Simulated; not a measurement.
# Run report: SnSe, field-gradient calculation

System: SnSe (R-3m, 2 atoms in the cell).
Method: DFT, LDA, PAW with the program's default frozen-core files, scalar-relativistic, no spin polarisation.

The structure derives from an entry of the Crystallography Open Database. It belongs to a series of runs on one base structure; here: equal xy, yz and zx shear strains of -3 %, PAW files. Figures and captions count atoms from 1; the log counts them from 0 in places.

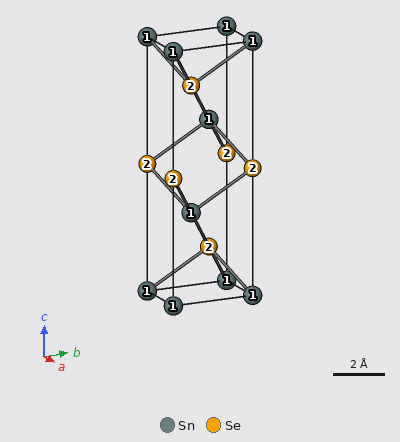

Fig. 1: The input geometry (ball-and-stick view of the cell 3 times as large as that of the calculation, set on its symmetry axes, seen slightly off an axis; atoms are numbered from 1 in the order of the input).

Input
```yaml
crystal:
  lattice:
    - [-0.0903, 2.96485, 2.96485]
    - [2.96485, -0.0903, 2.96485]
    - [2.96485, 2.96485, -0.0903]
  atoms:
    - { symbol: Sn, position: [0.0, 0.0, 0.0] }
    - { symbol: Se, position: [0.5, 0.5, 0.5] }
kpoints:
  mp_grid: { grid: [9, 9, 9] }
scf:
  occupations: { method: fermi_dirac, width: 0.02 }
hamiltonian:
  xc: lda
  pseudopotentials: { kind: paw }
output:
  forces: true
  stress: true
  eigenvalues: true
  efg: { contact_densities: true }
```

Hardware: 1 thread of Arm Neoverse V2, 24 GiB of memory available, shared host.

Command:
```bash
dft run input.yaml --threads 1 --pin off --max-ram 3072MiB --backend cpu --events-out ev --progress --plain --runs-dir out
```

The program's output
```
Sn: output.efg is read without spin–orbit coupling, which moves field gradients at and beside such atoms by some per cent and up to a factor of two; PAW files take it under magnetization.noncollinear and magnetization.spin_orbit
Engine: dft, aarch64-unknown-linux-gnu
Pseudopotentials: kind: paw
Pseudopotential: Sn, paw, valence charge 14, recommended cutoff 420 eV (normal), Sn.paw
Pseudopotential: Se, paw, valence charge 16, recommended cutoff 420 eV (normal), Se.paw
Functional definition: SPW92
  exchange = slater_x
  correlation = pw_c
Crystal: 2 atoms, lattice volume = 54.505 Å³
Basis set: ecut = 420 eV, 1043 PW (Γ)
Bands: 19, of which v1, the nominal top of the filled ones, is band 15 counted from 1 (14 counted from 0)
Symmetry: 12 space group operations
Space group: R-3m (ITA 166), of the structure as read, at distance tolerance 3.8e-5 Å
k-points: 85 of 729
Non-local potential: Sn, projectors of the file, l = 0: 2, l = 1: 2, l = 2: 2, l = 3: 2
Non-local potential: Se, projectors of the file, l = 0: 2, l = 1: 2, l = 2: 3, l = 3: 1
PAW form: soft (Blöchl's): semilocal exchange-correlation on the pseudo side does not see the compensation charge
PAW frozen core: Sn, regenerated for the run's functional, and the local potential with it (the file was generated under x = pbe(κ = 0.804, μ = 0.2195149727645171), c = pbe(β = 0.06672455060314922))
PAW frozen core: Se, regenerated for the run's functional, and the local potential with it (the file was generated under x = pbe(κ = 0.804, μ = 0.2195149727645171), c = pbe(β = 0.06672455060314922))
PAW one-centre angular grid: Sn, 590 points (default); XC on 64 Gauss nodes
PAW one-centre angular grid: Se, 590 points (default); XC on 64 Gauss nodes
Initial density: superposition of atomic densities (neutral atoms: chi_scale 0, normalization atom), corrected by the library's trained network
Initial wavefunctions: pseudopotential atomic-orbital guess
Functional: x = slater, c = lda
SCF iter   1: F=—  HF=-11263.613121 eV  |F-HF|=—  |Δ(HF+E_count)|=         —  Δρ=5.12e-3  dr2=7.41e-3  ethr=1.77e-3  ⟨swp⟩=6.1  Hψ=8055  notcnv=0
preconditioner: auto → none  [insulator: Δε(μ)=0.285 eV  Ē_g=17.245 eV  σ=0.020 eV  W_gap=1.00  n_scr=14 (ndim 8)  ℏωp=22.5 eV  f_vac=0.014  D(μ)=0.00/eV (n_scr^D=0)  ε∞_Penn≈2.7]
SCF iter   2: F=—  HF=-11263.608493 eV  |F-HF|=—  |Δ(HF+E_count)|=   4.63e-3  Δρ=2.08e-3  dr2=1.03e-3  ethr=2.47e-5  ⟨swp⟩=2.6  Hψ=3403  notcnv=0
SCF iter   3: F=—  HF=-11263.608181 eV  |F-HF|=—  |Δ(HF+E_count)|=   3.12e-4  Δρ=4.33e-4  dr2=2.37e-4  ethr=3.42e-6  ⟨swp⟩=2.0  Hψ=2790  notcnv=0
SCF iter   4: F=—  HF=-11263.608106 eV  |F-HF|=—  |Δ(HF+E_count)|=   7.50e-5  Δρ=1.69e-4  dr2=7.95e-6  ethr=7.90e-7  ⟨swp⟩=2.2  Hψ=2172  notcnv=0
SCF iter   5: F=—  HF=-11263.608104 eV  |F-HF|=—  |Δ(HF+E_count)|=   1.38e-6  Δρ=3.16e-5  dr2=3.36e-7  ethr=2.65e-8  ⟨swp⟩=2.0  Hψ=2890  notcnv=0
SCF iter   6: F=-11263.608104 eV  HF=-11263.608104 eV  |F-HF|=4.43e-8  |Δ(HF+E_count)|=   3.05e-7  Δρ=1.18e-5  dr2=5.56e-8  ethr=3.33e-10  ⟨swp⟩=5.8  Hψ=7652  notcnv=0
SCF 1 converged in 6 iterations: F = -11263.608104 eV  dr2 = 5.56e-8
  greatest PAW one-centre occupation: 1.000 electrons in one spin orbital (limit 2), on the Se atom at site 1 (counted from 0), in its partial waves of l = 2
```

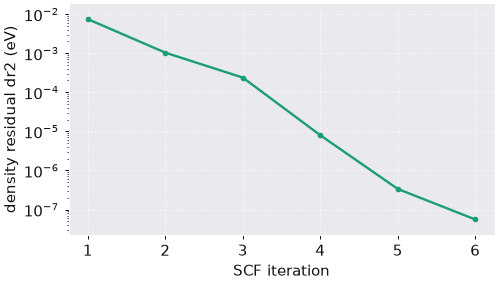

Fig. 2: Convergence of the self-consistent field: density residual dr2 against the SCF iteration. The residual falls at every step.

```
SCF converged after 6 iterations
Free energy (F): -11263.608104 eV
Harris-Foulkes:  -11263.608104 eV  (|F-HF|=4.43e-8)
Internal energy: -11263.608099 eV  (E = F + TS)
E sigma→0 (E₀):  -11263.608101 eV
Entropy (-TS):   -0.000005 eV (-0.002 meV/atom)
Fermi energy:    8.874965 eV
--- Per-component energies (eV) ---
  E_band       = -486.594836
  E_kinetic    = 304.605286
  E_local      = -3336.237516  (includes V_loc(G=0)·N_el)
  E_nonlocal   = -617.605278
  E_hartree    = 1747.946255
  E_xc         = -483.238066
  E_vxc        = -197.539057  (∫ρ·V_xc dr)
  E_paw        = -5818.160465  (= ΣΔE_a)
  E_vpaw       = -135.723240  (= ΣTr[D̂ρ^β])
  E_aug_tail   = -0.000605  (compensation charges beyond the density's cutoff)
  E_ewald      = -3063.559971
  E_core_change = 2.642261  (= ΣΔE_core)
  E_smearing   = -0.000005  (= −TS)
  E_closure    = -0.000000  (closes the sum)
  Σ components = -11263.608104   (vs F -11263.608104, Δ=0.00e0)
--- Forces (eV/Å), atoms counted from 1 ---
  atom   1  Sn     0.00000000     0.00000000    -0.00000000
  atom   2  Se     0.00000000     0.00000000    -0.00000000
  max |Σ_I F_I| component: 4.24e-30 eV/Å
--- Stress (GPa, compression-positive) ---
       -3.257052       0.578754       0.578754
        0.578754      -3.257052       0.578754
        0.578754       0.578754      -3.257052
  P = ⅓ Tr σ = -3.2571 GPa (-32.571 kbar)
--- PAW observables at the nuclei: V_zz in 10²¹ V/m², potentials from the cell's mean, atoms counted from 1 ---
  atom   1  Sn V_zz =    +0.202978   η = 0.0000   by run symmetry: allowed
            electrostatic potential = -8171.128131 V   contact ρ = 1231561.646350 e/Å³
  atom   2  Se V_zz =    -2.113013   η = 0.0000   by run symmetry: allowed
            electrostatic potential = -4711.319463 V   contact ρ = 261635.215309 e/Å³
--- Band table (eV; the first three rows and the last of 85) ---
  k-point 0: bands = ["-39.0703", "-39.0703", "-39.0631", "-39.0631", "-39.0593", "-12.7361", "-12.7361", "-12.7330", "-12.7287", "-12.7287", "-5.1376", "3.5061", "6.4770", "6.4770", "6.8416", "12.9145", "13.0122", "13.0122", "14.4375"]
  k-point 1: bands = ["-39.0703", "-39.0703", "-39.0631", "-39.0630", "-39.0593", "-12.7370", "-12.7359", "-12.7319", "-12.7288", "-12.7275", "-5.0525", "3.0469", "6.5033", "6.7635", "6.9292", "12.2390", "12.4230", "12.4366", "14.5483"]
  k-point 2: bands = ["-39.0703", "-39.0703", "-39.0631", "-39.0630", "-39.0593", "-12.7395", "-12.7367", "-12.7290", "-12.7280", "-12.7244", "-4.8171", "2.1215", "6.5839", "6.8444", "7.5483", "11.1001", "11.3978", "11.4956", "14.7563"]
  k-point 84: bands = ["-39.0703", "-39.0703", "-39.0629", "-39.0629", "-39.0593", "-12.7420", "-12.7393", "-12.7311", "-12.7185", "-12.7175", "-4.1107", "0.9099", "5.8628", "6.5289", "8.0322", "9.1806", "10.0387", "11.1683", "16.6087"]
```

Summary

| quantity | value |
| --- | --- |
| outcome | converged |
| space group (tolerance 0.01 Å) | R-3m (166) |
| electrons treated | 30 |
| free energy | −11263.6081 eV |
| Fermi energy | 8.875 eV |
| pressure | −3.26 GPa |
| field gradient V_zz (10²¹ V/m²) | Sn 0.20, Se −2.11 |
| largest force (length of the vector) | under 0.001 eV/Å |
| wall time | 4.8 s |
| peak memory | 0.41 GiB |

Remarks

The program warns: the field gradients leave out spin–orbit coupling.
